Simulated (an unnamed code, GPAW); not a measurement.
## WSO (model structure) sheet: optical absorption

Aim: how much light one layer of WSO (model structure) absorbs, and at which energies. The structure is a model built here, which may or may not match a known phase. The cell is first relaxed with the unnamed code.

Main program and level: GPAW 26.7.0; DFT, LDA, plane-wave PAW (GPAW data sets), scalar-relativistic, RPA, optical limit.

### Step 1. Starting point

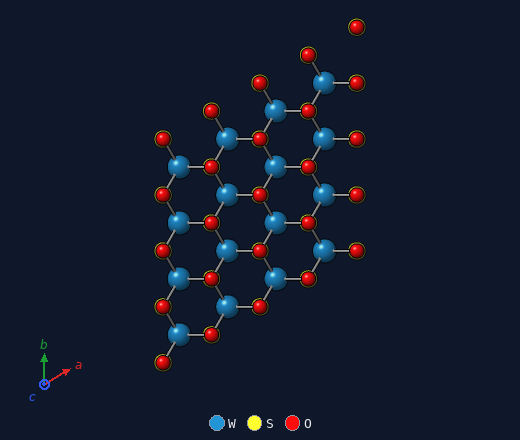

The cell as given, from above (tungsten blue, sulfur yellow, oxygen red). 4×4×1 cells are drawn. Bonds to atoms that aren't drawn are left out. Some periodic images of atoms are drawn too.

The cell holds 3 atoms: 1 W, 1 S and 1 O. Cell: a = 2.860 Å, b = 2.860 Å, c = 29.470 Å, α = 90.0°, β = 90.0°, γ = 60.0°. The S of the upper face replaced by O in a single layer of WS2. Vacuum lies along c. The height across the vacuum is the one that the program set for its solve, not the one typed.

Structure file:

```cif
data_structure
_symmetry_space_group_name_H-M 'P 1'
_symmetry_Int_Tables_number 1
_cell_length_a 2.8600
_cell_length_b 2.8600
_cell_length_c 29.4700
_cell_angle_alpha 90.000
_cell_angle_beta 90.000
_cell_angle_gamma 60.000
_cell_volume 208.76
loop_
_atom_site_label
_atom_site_type_symbol
_atom_site_fract_x
_atom_site_fract_y
_atom_site_fract_z
_atom_site_occupancy
W1 W 0.33333 0.33333 0.32400 1
S2 S 0.00000 0.00000 0.27647 1
O3 O 0.00000 0.00000 0.37267 1
```

### Step 2. Relaxation

Spectra hang on bond lengths, so the cell is first brought to its minimum.

This step: DFT, LDA, plane-wave PAW, default files, scalar-relativistic, relaxation (unnamed code).

input.yaml reads:

```yaml
crystal:
  lattice:
    - [2.8600274251, 0.0, 0.0]
    - [1.4300137125, 2.4768564056, 0.0]
    - [0.0, 0.0, 19.130357]
  atoms:
    - { symbol: W, position: [0.3333333333, 0.3333333333, 0.49911008] }
    - { symbol: S, position: [0.0, 0.0, 0.4259033] }
    - { symbol: O, position: [0.0, 0.0, 0.5740967] }
  periodic: [true, true, false]
kpoints:
  mp_grid: { grid: [9, 9, 1] }
scf:
  occupations: { method: fermi_dirac, width: 0.05 }
hamiltonian:
  xc: lda
output:
  forces: true
  stress: true
  write_density: true
  write_potential: true
  elf: true
  volumetric_format: npy
relax:
  f_tol: 0.02
  max_steps: 50
  cell: {}
```

Run with:

```
> dft run input.yaml --threads 1 --pin off --max-ram 4096MiB --backend cpu --events-out ev --progress --plain --runs-dir out
```

Numbers of over 12 decimals in the logs are rounded to 6 here.

What it wrote:

```text
Warning: crystal.periodic: the lattice vector that does not repeat stood 0.000° off the slab's normal, 19.130 Å along it as the deck builds it. The run solves the slab on a vector along the normal, 29.470 Å long, with every atom where it was (on the deck's vector they left 16.30 Å outside them, and the widest stretch free of ions among them is 1.43 Å). A fractional position that the run reports is one of the run's ce [...]
crystal.periodic: the lattice vector that does not repeat stood 0.000° off the slab's normal, 19.130 Å along it as the deck builds it. The run solves the slab on a vector along the normal, 29.470 Å long, with every atom where it was (on the deck's vector they left 16.30 Å outside them, and the widest stretch free of ions among them is 1.43 Å). A fractional position that the run reports is one of the run's cell, which [...]
Engine: dft, aarch64-unknown-linux-gnu
Pseudopotentials: kind: paw
Pseudopotential: W, paw, valence charge 14, recommended cutoff 420 eV (normal), W.paw
Pseudopotential: S, paw, valence charge 6, recommended cutoff 420 eV (normal), S.paw
Pseudopotential: O, paw, valence charge 6, recommended cutoff 420 eV (normal), O.paw
Functional definition: SPW92
  exchange = slater_x
  correlation = pw_c
Crystal: 3 atoms, lattice volume = 208.762 Å³
Basis set: ecut = 420 eV, 4083 PW (Γ)
Bands: 17, of which v1, the nominal top of the filled ones, is band 13 counted from 1 (12 counted from 0)
Symmetry: 6 space group operations
Space group: P3m1 (ITA 156), of the structure as read, at distance tolerance 5.9e-5 Å
k-points: 12 of 81 (time reversal used)
Non-local potential: W, projectors of the file, l = 0: 3, l = 1: 2, l = 2: 2, l = 3: 1
Non-local potential: S, projectors of the file, l = 0: 2, l = 1: 2, l = 2: 2
Non-local potential: O, projectors of the file, l = 0: 2, l = 1: 2, l = 2: 1
PAW form: soft (Blöchl's): semilocal exchange-correlation on the pseudo side does not see the compensation charge
PAW frozen core: W, regenerated for the run's functional, and the local potential with it (the file was generated under x = pbe(κ = 0.804, μ = 0.219515), c = pbe(β = 0.066725))
PAW frozen core: S, regenerated for the run's functional, and the local potential with it (the file was generated under x = pbe(κ = 0.804, μ = 0.219515), c = pbe(β = 0.066725))
PAW frozen core: O, regenerated for the run's functional, and the local potential with it (the file was generated under x = pbe(κ = 0.804, μ = 0.219515), c = pbe(β = 0.066725))
PAW one-centre angular grid: W, 590 points (default); XC on 64 Gauss nodes
PAW one-centre angular grid: S, 110 points (default); XC on 64 Gauss nodes
PAW one-centre angular grid: O, 110 points (default); XC on 64 Gauss nodes
Initial density: superposition of atomic densities (neutral atoms: chi_scale 0, normalization atom), corrected by the library's trained network
Initial wavefunctions: pseudopotential atomic-orbital guess
Functional: x = slater, c = lda
SCF iter   1: F=—  HF=-11554.671954 eV  |F-HF|=—  |Δ(HF+E_count)|=         —  Δρ=1.89e-2  dr2=2.42e0  ethr=1.77e-3  ⟨swp⟩=15.7  Hψ=2192  notcnv=0
preconditioner: auto → Resta (q_TF=auto, 1.928 Å⁻¹)  ε∞=2.1  [insulator: Δε(μ)=2.128 eV  Ē_g=10.232 eV  σ=0.050 eV  W_gap=1.00  n_scr=18 (ndim 8)  ℏωp=10.9 eV  f_vac=0.788  D(μ)=0.00/eV (n_scr^D=0)  ε∞_Penn≈2.1  vacuum switching on, ρ_ref=7.6e-3 e/Å³]
SCF iter   2: F=—  HF=-11555.432293 eV  |F-HF|=—  |Δ(HF+E_count)|=   7.60e-1  Δρ=3.74e-2  dr2=8.76e0  ethr=1.77e-3  ⟨swp⟩=6.8  Hψ=833  notcnv=0  recentre
SCF iter   3: F=—  HF=-11554.470762 eV  |F-HF|=—  |Δ(HF+E_count)|=   9.62e-1  Δρ=3.76e-3  dr2=2.72e-2  ethr=1.77e-3  ⟨swp⟩=5.2  Hψ=630  notcnv=0
SCF iter   4: F=—  HF=-11554.471871 eV  |F-HF|=—  |Δ(HF+E_count)|=   1.11e-3  Δρ=3.04e-3  dr2=3.16e-2  ethr=1.04e-4  ⟨swp⟩=3.8  Hψ=661  notcnv=0
SCF iter   5: F=—  HF=-11554.469800 eV  |F-HF|=—  |Δ(HF+E_count)|=   2.07e-3  Δρ=1.82e-3  dr2=1.91e-2  ethr=1.04e-4  ⟨swp⟩=2.6  Hψ=287  notcnv=0
SCF iter   6: F=—  HF=-11554.468259 eV  |F-HF|=—  |Δ(HF+E_count)|=   1.54e-3  Δρ=2.92e-4  dr2=8.82e-4  ethr=7.33e-5  ⟨swp⟩=2.0  Hψ=269  notcnv=0
SCF iter   7: F=—  HF=-11554.468264 eV  |F-HF|=—  |Δ(HF+E_count)|=   5.46e-6  Δρ=1.00e-4  dr2=1.70e-4  ethr=3.39e-6  ⟨swp⟩=4.0  Hψ=479  notcnv=0
SCF iter   8: F=—  HF=-11554.468244 eV  |F-HF|=—  |Δ(HF+E_count)|=   2.05e-5  Δρ=3.81e-5  dr2=8.14e-6  ethr=6.52e-7  ⟨swp⟩=3.4  Hψ=412  notcnv=0
SCF iter   9: F=—  HF=-11554.468203 eV  |F-HF|=—  |Δ(HF+E_count)|=   4.05e-5  Δρ=2.04e-5  dr2=1.01e-6  ethr=3.13e-8  ⟨swp⟩=3.8  Hψ=496  notcnv=0
SCF iter  10: F=-11554.468203 eV  HF=-11554.468203 eV  |F-HF|=7.21e-8  |Δ(HF+E_count)|=   2.12e-7  Δρ=6.10e-6  dr2=8.16e-8  ethr=3.85e-10  ⟨swp⟩=16.9  Hψ=2641  notcnv=0
SCF 1 converged in 10 iterations: F = -11554.468203 eV  dr2 = 8.16e-8
  greatest PAW one-centre occupation: 1.000 electrons in one spin orbital (limit 2), on the W atom at site 0 (counted from 0), in its partial waves of l = 0
relax step   1: F+E_penalty+E_count = -11554.46820279 eV  Δ(F+E_penalty+E_count) = +0.000e0 eV  max|allowed force component| = 1.224e1 eV/Å  Δτ_max = 0.0000 Å  P = +17.482 N/m  Ω = 208.762 Å³  fix = [c, alpha, beta]  reactions: c +0.000 N/m  (10 SCF iters, dr2 threshold 1.00e-7 eV, accepted)
Crystal: 3 atoms, lattice volume = 219.465 Å³
Basis set: ecut = 420 eV, 4215 PW (Γ)
Initial density: handed on by an earlier stage of this run
Initial wavefunctions: those handed on with the density
iter 1 solved again at ethr=2.31e-3 eV; its pass at ethr=3.10e-3 eV (dr2=6.00e-1 eV) is discarded
SCF iter   1: F=—  HF=-11556.284756 eV  |F-HF|=—  |Δ(HF+E_count)|=         —  Δρ=1.94e-2  dr2=6.01e-1  ethr=2.31e-3  ⟨swp⟩=1.0  Hψ=2288  notcnv=0
preconditioner: auto → none  [insulator: Δε(μ)=1.757 eV  Ē_g=10.647 eV  σ=0.050 eV  W_gap=1.00  n_scr=16 (ndim 8)  ℏωp=10.6 eV  f_vac=0.788  D(μ)=0.00/eV (n_scr^D=0)  ε∞_Penn≈2.0]
SCF iter   2: F=—  HF=-11556.181288 eV  |F-HF|=—  |Δ(HF+E_count)|=   1.03e-1  Δρ=1.30e-2  dr2=4.80e-1  ethr=2.31e-3  ⟨swp⟩=3.5  Hψ=495  notcnv=0
SCF iter   3: F=—  HF=-11556.124517 eV  |F-HF|=—  |Δ(HF+E_count)|=   5.68e-2  Δρ=6.10e-3  dr2=2.23e-1  ethr=1.84e-3  ⟨swp⟩=3.3  Hψ=513  notcnv=0
SCF iter   4: F=—  HF=-11556.109229 eV  |F-HF|=—  |Δ(HF+E_count)|=   1.53e-2  Δρ=3.55e-3  dr2=9.31e-2  ethr=8.58e-4  ⟨swp⟩=3.7  Hψ=352  notcnv=0
SCF iter   5: F=—  HF=-11556.099936 eV  |F-HF|=—  |Δ(HF+E_count)|=   9.29e-3  Δρ=2.04e-3  dr2=1.25e-2  ethr=3.58e-4  ⟨swp⟩=2.1  Hψ=362  notcnv=0
SCF iter   6: F=—  HF=-11556.099534 eV  |F-HF|=—  |Δ(HF+E_count)|=   4.02e-4  Δρ=6.55e-4  dr2=4.57e-4  ethr=4.80e-5  ⟨swp⟩=3.5  Hψ=443  notcnv=0
[...]
SCF iter   6: F=—  HF=-11556.144131 eV  |F-HF|=—  |Δ(HF+E_count)|=   1.91e-4  Δρ=4.12e-4  dr2=3.62e-4  ethr=1.19e-6  ⟨swp⟩=2.5  Hψ=337  notcnv=0
SCF iter   7: F=—  HF=-11556.144032 eV  |F-HF|=—  |Δ(HF+E_count)|=   9.84e-5  Δρ=6.04e-5  dr2=9.06e-6  ethr=1.19e-6  ⟨swp⟩=2.9  Hψ=415  notcnv=0
SCF iter   8: F=—  HF=-11556.143988 eV  |F-HF|=—  |Δ(HF+E_count)|=   4.39e-5  Δρ=2.28e-5  dr2=7.40e-7  ethr=3.48e-8  ⟨swp⟩=3.8  Hψ=498  notcnv=0
SCF iter   9: F=-11556.143988 eV  HF=-11556.143988 eV  |F-HF|=1.19e-7  |Δ(HF+E_count)|=   1.38e-7  Δρ=9.25e-6  dr2=1.44e-7  ethr=1.15e-9  ⟨swp⟩=18.8  Hψ=2424  notcnv=0
SCF 3 converged in 9 iterations: F = -11556.143988 eV  dr2 = 1.44e-7
relax step   3: F+E_penalty+E_count = -11556.14398823 eV  Δ(F+E_penalty+E_count) = -4.451e-2 eV  max|allowed force component| = 2.648e-1 eV/Å  Δτ_max = 0.0303 Å  P = -0.825 N/m  Ω = 223.580 Å³  energy of the carried Pulay correction = -7.865e-3 eV  fix = [c, alpha, beta]  reactions: c -0.000 N/m  (9 SCF iters, dr2 threshold 3.00e-7 eV, accepted)
[...]
relax step   4: F+E_penalty+E_count = -11556.14646083 eV  Δ(F+E_penalty+E_count) = -2.473e-3 eV  max|allowed force component| = 4.151e-2 eV/Å  Δτ_max = 0.0048 Å  P = +0.045 N/m  Ω = 222.215 Å³  energy of the carried Pulay correction = -7.163e-3 eV  fix = [c, alpha, beta]  reactions: c +0.000 N/m  (6 SCF iters, dr2 threshold 3.00e-7 eV, accepted)
[...]
relax step   5: F+E_penalty+E_count = -11556.14641873 eV  Δ(F+E_penalty+E_count) = +4.211e-5 eV  max|allowed force component| = 9.464e-3 eV/Å  Δτ_max = 0.0023 Å  P = -0.006 N/m  Ω = 222.434 Å³  energy of the carried Pulay correction = -7.276e-3 eV  fix = [c, alpha, beta]  reactions: c -0.000 N/m  (6 SCF iters, dr2 threshold 1.08e-7 eV, accepted)
[...]
relax step   6: F+E_penalty+E_count = -11556.15635981 eV  Δ(F+E_penalty+E_count) = -9.941e-3 eV  max|allowed force component| = 1.224e-2 eV/Å  Δτ_max = 0.0000 Å  P = +0.209 N/m  Ω = 222.434 Å³  fix = [c, alpha, beta]  reactions: c +0.000 N/m  stress off target by 2.09e-1 N/m on what of the cell is left free  SCF on the basis re-selected at this cell (its energy is not comparable with the rows above)  (12 SCF iters)
[...]
relax step   7: F+E_penalty+E_count = -11556.15627595 eV  Δ(F+E_penalty+E_count) = +8.387e-5 eV  max|allowed force component| = 4.492e-3 eV/Å  Δτ_max = 0.0004 Å  P = -0.002 N/m  Ω = 222.747 Å³  energy of the carried Pulay correction = -1.517e-4 eV  fix = [c, alpha, beta]  reactions: c -0.000 N/m  (6 SCF iters, dr2 threshold 6.60e-8 eV, accepted)
iter 1 solved again at ethr=2.43e-7 eV; its pass at ethr=3.10e-3 eV (dr2=6.33e-5 eV) is discarded
SCF iter   1: F=—  HF=-11556.156304 eV  |F-HF|=—  |Δ(HF+E_count)|=         —  Δρ=1.62e-5  dr2=2.00e-8  ethr=2.43e-7  ⟨swp⟩=6.9  Hψ=3302  notcnv=0
eigensolver tolerance schedule: the retry pair's looser diagonalisation over-reported the residual by 3167.49 of it (diagonalisation noise at 0.33 of the residual, at the tolerance the schedule requests for it); recorded, not acted on — ethr = c·dr2/N_el stays at c = 1.0e-1
SCF iter   2: F=—  HF=-11556.156342 eV  |F-HF|=—  |Δ(HF+E_count)|=   3.74e-5  Δρ=8.11e-6  dr2=1.73e-8  ethr=7.68e-11  ⟨swp⟩=6.5  Hψ=827  notcnv=0
SCF iter   3: F=—  HF=-11556.156372 eV  |F-HF|=—  |Δ(HF+E_count)|=   3.06e-5  Δρ=5.29e-6  dr2=1.37e-7  ethr=6.65e-11  ⟨swp⟩=4.3  Hψ=470  notcnv=0  recentre
SCF iter   4: F=—  HF=-11556.156387 eV  |F-HF|=—  |Δ(HF+E_count)|=   1.45e-5  Δρ=2.15e-6  dr2=6.71e-9  ethr=6.65e-11  ⟨swp⟩=4.6  Hψ=463  notcnv=0
SCF iter   5: F=—  HF=-11556.156395 eV  |F-HF|=—  |Δ(HF+E_count)|=   7.95e-6  Δρ=6.64e-7  dr2=2.06e-10  ethr=2.58e-11  ⟨swp⟩=2.7  Hψ=295  notcnv=0
SCF iter   6: F=—  HF=-11556.156396 eV  |F-HF|=—  |Δ(HF+E_count)|=   1.25e-6  Δρ=2.97e-7  dr2=3.90e-11  ethr=1.00e-12  ⟨swp⟩=3.5  Hψ=422  notcnv=0
SCF iter   7: F=-11556.156397 eV  HF=-11556.156397 eV  |F-HF|=1.96e-9  |Δ(HF+E_count)|=   4.83e-7  Δρ=6.49e-8  dr2=8.99e-12  ethr=1.00e-12  ⟨swp⟩=15.8  Hψ=1836  notcnv=0
SCF 8 converged in 7 iterations: F = -11556.156397 eV  dr2 = 8.99e-12
relax step   8: F+E_penalty+E_count = -11556.15639652 eV  Δ(F+E_penalty+E_count) = -1.206e-4 eV  max|allowed force component| = 4.530e-3 eV/Å  Δτ_max = 0.0000 Å  P = -0.001 N/m  Ω = 222.747 Å³  fix = [c, alpha, beta]  reactions: c -0.000 N/m  stress off target by 7.50e-4 N/m on what of the cell is left free  SCF on the basis re-selected at this cell (its energy is not comparable with the rows above)  (7 SCF iters)
basis re-selected at this cell: Δ(F+E_penalty+E_count) = -1.206e-4 eV, ΔP = +0.002 N/m vs the last step (what re-selecting the basis moved, of the pressure what is left beyond the Pulay correction that the steps carried, after the strain that the cell walked since its last selection, with what the two solves' SCF thresholds leave and, on support functions, any second-order correction that the steps lacked; it is no m [...]
WARN: The output density's exchange-correlation potential varies sharply where the density is thin. Do not read a vacuum level from v_tot or v_xc, or from such a field of the output density. On a cell that repeats whose density bears no net charge and no dipole along the vacuum's axis use v_es (v_loc + v_h of the components); under efield.dipole_correction with no amplitude use v_es + v_field, which holds any externa [...]
SCF converged after 7 iterations
Free energy (F): -11556.156397 eV
Harris-Foulkes:  -11556.156397 eV  (|F-HF|=1.96e-9)
Internal energy: -11556.156397 eV  (E = F + TS)
E sigma→0 (E₀):  -11556.156397 eV
Fermi energy:    -5.047226 eV
--- Per-component energies (eV) ---
  E_band       = -663.513706
  E_kinetic    = 736.146633
  E_local      = -50932.800997  (includes V_loc(G=0)·N_el)
  E_nonlocal   = 84.986561
  E_hartree    = 25020.956056
  E_xc         = -435.118560
  E_vxc        = -421.551461  (∫ρ·V_xc dr)
  E_paw        = -9025.277155  (= ΣΔE_a)
  E_vpaw       = -172.209006  (= ΣTr[D̂ρ^β])
  E_aug_tail   = 0.002440  (compensation charges beyond the density's cutoff)
  E_ewald      = 22994.415353
  E_core_change = 0.533272  (= ΣΔE_core)
  E_smearing   = -0.000000  (= −TS)
  E_closure    = -0.000000  (closes the sum)
  Σ components = -11556.156397   (vs F -11556.156397, Δ=0.00e0)
--- Forces (eV/Å), atoms counted from 1 ---
  atom   1  W     -0.00000000    -0.00000000    -0.00473002
  atom   2  S     -0.00000000     0.00000000     0.00426183
  atom   3  O     -0.00000000    -0.00000000    -0.00013212
  max |Σ_I F_I| component: 6.00e-4 eV/Å
--- 2D stress c σ (N/m, compression-positive) ---
       -0.000750       0.000000       0.000000
        0.000000      -0.000750       0.000000
        0.000000       0.000000      -0.000000
  P = ½ c Tr σ = -0.0007 N/m
--- Band table (eV; the first three rows and the last of 12) ---
  k-point 0: bands = [... 9 lower, -9.5327, -8.0579, -8.0579, -5.8642, -3.3693, -3.3693, -2.7930, -2.7930]
  k-point 1: bands = [... 9 lower, -9.5500, -8.4597, -8.2433, -6.0989, -3.5611, -3.3574, -3.1093, -2.5304]
  k-point 2: bands = [... 9 lower, -10.3044, -8.7785, -8.4450, -6.8867, -3.8524, -3.4028, -2.8648, -1.8323]
  k-point 11: bands = [... 9 lower, -10.9823, -10.2036, -9.0976, -6.8587, -4.1938, -2.6760, -1.5728, -0.7951]
  the weakly bound empty levels are not read free of the cell's end (no_gap_told)
--- Relaxed structure (6 steps of the walk, 6 accepted, 2 SCFs on fresh bases) ---
  F+E_penalty+E_count = -11556.15639652 eV   max|allowed force component| = 4.530e-3 eV/Å   (the final SCF, on the basis selected at the relaxed cell)
  cell:  # Å, volume = 222.7474 Å³
    - [2.954276, 2.981876283014375e-11, 0]
    - [1.477138, 2.558478, 0]
    - [0, 0, 29.469985]
  atoms:
    - { symbol: W, position: [0.333333, 0.333333, 0.329815] }
    - { symbol: S, position: [-3.317760463490784e-17, 1.130782710290298e-17, 0.274704] }
    - { symbol: O, position: [-3.618858951438903e-17, 1.1307827102902967e-17, 0.368624] }
```

It took 39 s on 1 thread of Arm Neoverse V2, shared host; peak memory 0.38 GiB.

With the open boundary the program solves in a cell lengthened to 29.5 Å along the normal; volumes below are of that cell.

The steps of the relaxation:

```
step  energy less that of the first step (eV)  largest force component (eV/Å)  volume (Å³)
   1                                   0.0000                         12.2431       208.76
   2                                  -1.6313                          1.5443       219.47
   3                                  -1.6758                          0.2648       223.58
   4                                  -1.6783                          0.0415       222.21
   5                                  -1.6782                          0.0095       222.43
  6*                                  -1.6882                          0.0122       222.43
   7                                  -1.6881                          0.0045       222.75
  8*                                  -1.6882                          0.0045       222.75
```

Relaxation steps marked * repeat the geometry before them on a plane-wave basis chosen anew for their cell, so energy and pressure can jump there.

The run keeps the 6 symmetry operations that it works with, so distortions that break them were not tested.

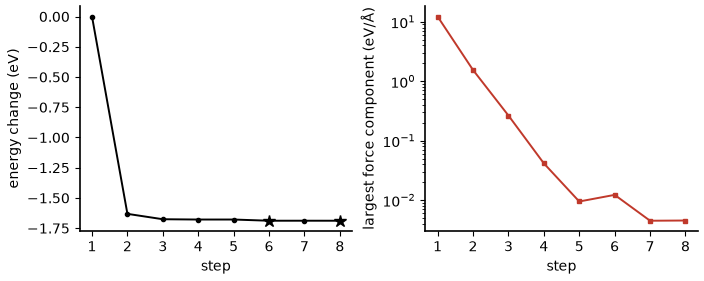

Energy and largest force along the relaxation. Stars mark steps on a basis chosen anew.

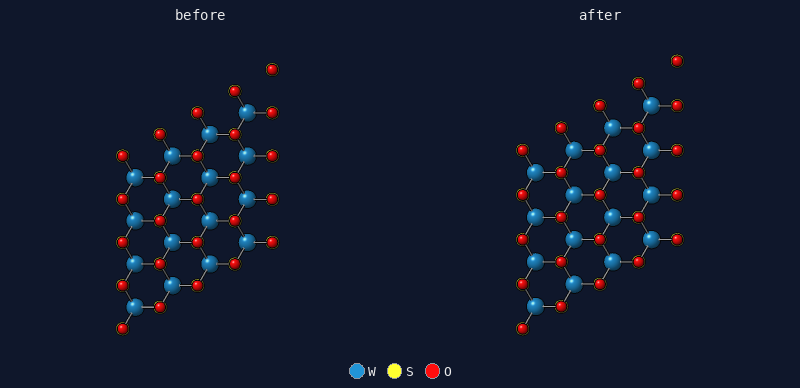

Before and after, at one scale. Bonds to atoms that aren't drawn are left out.

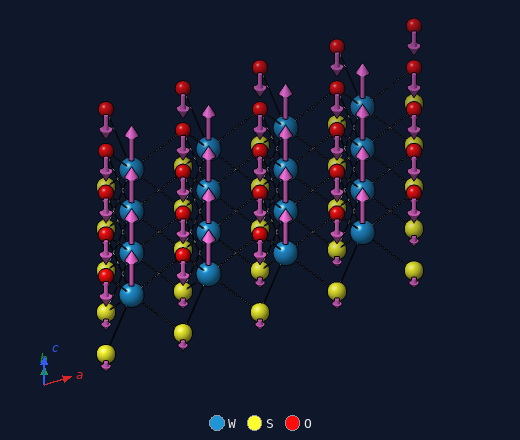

Displacements in the relaxation, exaggerated, measured against the changing cell; the longest in the cell stands for 0.17 Å. Bonds to atoms that aren't drawn are left out. 4×4×1 cells are drawn. Some periodic images of atoms are drawn too.

```
cell as run  before  after  change
      a (Å)   2.860  2.954  +3.3 %
      b (Å)   2.860  2.954  +3.3 %
```

The atoms that moved most (Å, along periodic axes as changes of fractional coordinates times the final cell, across vacuum about the mean position):

```
atom     dx     dy      dz  length
  W1  0.000  0.000   0.171   0.171
  O3  0.000  0.000  -0.119   0.119
  S2  0.000  0.000  -0.052   0.052
```

Final coordinates:

```
W S O
1.0
     2.95428    0.00000    0.00000
     1.47714    2.55848    0.00000
     0.00000    0.00000   29.46999
W S O
1 1 1
Direct
  0.33333 0.33333 0.32982
  0.00000 0.00000 0.27470
  0.00000 0.00000 0.36862
```

The relaxation ends with a largest force component of 0.0045 eV/Å.

[end of part 1 of 2]

[Machine, clock and banner lines and Python warnings are left out of the logs.]

[Logs are printed without paths, hosts, clocks, repeated set-up lines and the standing remarks that a program may print on its own settings, such as how far it seeks lower states.]

[Hosts, paths, dates, database ids (printed as entryN), source tags and the programs' standing remarks are cut or masked in the printed files.]
